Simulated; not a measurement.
**CH6B2GeS (charge −1): single-point calculation**

- system: CH6B2GeS, charge −1, multiplicity 10
- method: UKS B97/def2-mTZVP

Some settings of this run were made unusual or wrong on purpose. The geometry comes from this level: PBE0-D4/def2-TZVP. Figures and captions count atoms from 1; the log counts them from 0 in places.

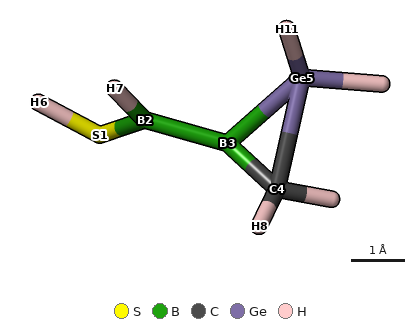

The structure as given in the input (stick view, seen at a tilt; atoms are numbered from 1 in the order of the input). Sticks mark near contacts.

Input file:
```yaml
crystal:
  periodic: [false, false, false]
  atoms:
    - {symbol: S, position_ang: [-2.325288, 1.607627, 1.218483]}
    - {symbol: B, position_ang: [-0.810404, 0.677282, 1.159711]}
    - {symbol: B, position_ang: [-0.340750, -0.085348, -0.213772]}
    - {symbol: C, position_ang: [-0.054179, -1.386509, -0.849157]}
    - {symbol: Ge, position_ang: [1.467868, 0.145325, -1.023642]}
    - {symbol: H, position_ang: [-2.217927, 2.121632, 2.455691]}
    - {symbol: H, position_ang: [-0.101356, 0.686904, 2.123880]}
    - {symbol: H, position_ang: [-0.167338, -2.325777, -0.310637]}
    - {symbol: H, position_ang: [0.052931, -1.543901, -1.921923]}
    - {symbol: H, position_ang: [1.843740, -0.084426, -2.491925]}
    - {symbol: H, position_ang: [2.718002, 0.130290, -0.126110]}
basis:
  gaussian: {orbitals: def2-mTZVP}
total_charge: -1
magnetization: {spin_polarized: true, initial_magnetization: 9}
hamiltonian: {xc: {name: B97}}
output: {forces: true}
```

Command:
```bash
dft run in.yaml --threads 4 --pin off --events-out ev --progress --plain --max-ram 10444MiB
```

What the program printed:
```
Functional definition: B97
  name "B97"
  cite "Becke, J. Chem. Phys. 107, 8554 (1997) doi:10.1063/1.475007"
  parameter cx = 0.1943
  parameter cx0 = 0.8094
  parameter cx1 = 0.5073
  parameter cx2 = 0.7481
  parameter css0 = 0.1737
  parameter css1 = 2.3487
  parameter css2 = -2.4868
  parameter cos0 = 0.9454
  parameter cos1 = 0.7471
  parameter cos2 = -4.5961
  exchange = spin_sum(e_x_unif_s*poly(b97_u_x, cx0, cx1, cx2)) + cx*exact_x
  correlation = spin_sum(e_c_pw_same_spin*poly(b97_u_same, css0, css1, css2))
      + integral(e_c_pw_opposite_spin*poly(b97_u_opposite, cos0, cos1, cos2))
1276 factors; integrals over basis functions are off by at most 1.2e-3 eV
mean field evaluation 1: about -69805.2334 eV, gradient 3.6e1 eV
mean field evaluation 2: about -69728.9027 eV, gradient 9.4e1 eV
mean field evaluation 4: about -69806.3213 eV, gradient 2.7e1 eV
mean field evaluation 8: about -69814.4339 eV, gradient 1.0e0 eV
mean field evaluation 16: about -69814.6774 eV, gradient 8.1e-2 eV
mean field evaluation 32: about -69814.6776 eV, gradient 8.5e-5 eV
mean field evaluation 64: about -69814.4516 eV, gradient 3.0e0 eV
mean field -69814.67755706 eV, -2565.6420781339 hartree, gradient 1.7e-5 eV, S^2 24.762759; 10 other end points of the search recorded, 0 dependent functions left out
the calculation of the forces begins
reference -69814.67761368 eV, -2565.6420802146 hartree; 40, 31 occupied and 93, 102 virtual orbitals, 1276 factors
Total energy: -69814.67761368 eV, -2565.6420802146 hartree
Atom 0 at    -2.325288     1.607627     1.218483 Å, force    -3.932216    -0.812850    -6.415041 eV/Å
Atom 1 at    -0.810404     0.677282     1.159711 Å, force     0.438241    -0.229852     1.928769 eV/Å
Atom 2 at    -0.340750    -0.085348    -0.213772 Å, force    -1.505682     2.278025     0.873504 eV/Å
Atom 3 at    -0.054179    -1.386509    -0.849157 Å, force    -2.227015    -5.704696    -1.565588 eV/Å
Atom 4 at     1.467868     0.145325    -1.023642 Å, force     3.572348     3.260467    -1.462132 eV/Å
Atom 5 at    -2.217927     2.121632     2.455691 Å, force     1.105729     2.257397     6.168336 eV/Å
Atom 6 at    -0.101356     0.686904     2.123880 Å, force     0.798350    -0.269230     0.330331 eV/Å
Atom 7 at    -0.167338    -2.325777    -0.310637 Å, force    -0.050874    -0.468007     0.529413 eV/Å
Atom 8 at     0.052931    -1.543901    -1.921923 Å, force    -0.313111    -0.205180    -0.436098 eV/Å
Atom 9 at     1.843740    -0.084426    -2.491925 Å, force    -0.158141    -0.367578    -2.411862 eV/Å
Atom 10 at     2.718002     0.130290    -0.126110 Å, force     2.272371     0.261504     2.460369 eV/Å
Dipole moment:    -0.452480    -0.371643    -0.139102 e Å
```

Outcome:

```json
{"quantity": "outcome", "value": "converged"}
{"quantity": "total energy", "value": "−69814.6776 eV"}
{"quantity": "⟨S²⟩", "value": "24.763"}
{"quantity": "SCF solution under orbital rotations", "value": "stable"}
{"quantity": "largest force (length of the vector)", "value": "7.568 eV/Å"}
{"quantity": "hardware", "value": "4 threads of Intel Xeon @ 2.50GHz, 15 GiB of memory available, shared host"}
{"quantity": "wall time", "value": "20 s (CPU time 74 s)"}
{"quantity": "peak memory", "value": "0.77 GiB"}
```

Diagnosis:

A setting was made wrong on purpose: spin. The run converged all the same; its numbers are those of the faulty input and shouldn't be used.
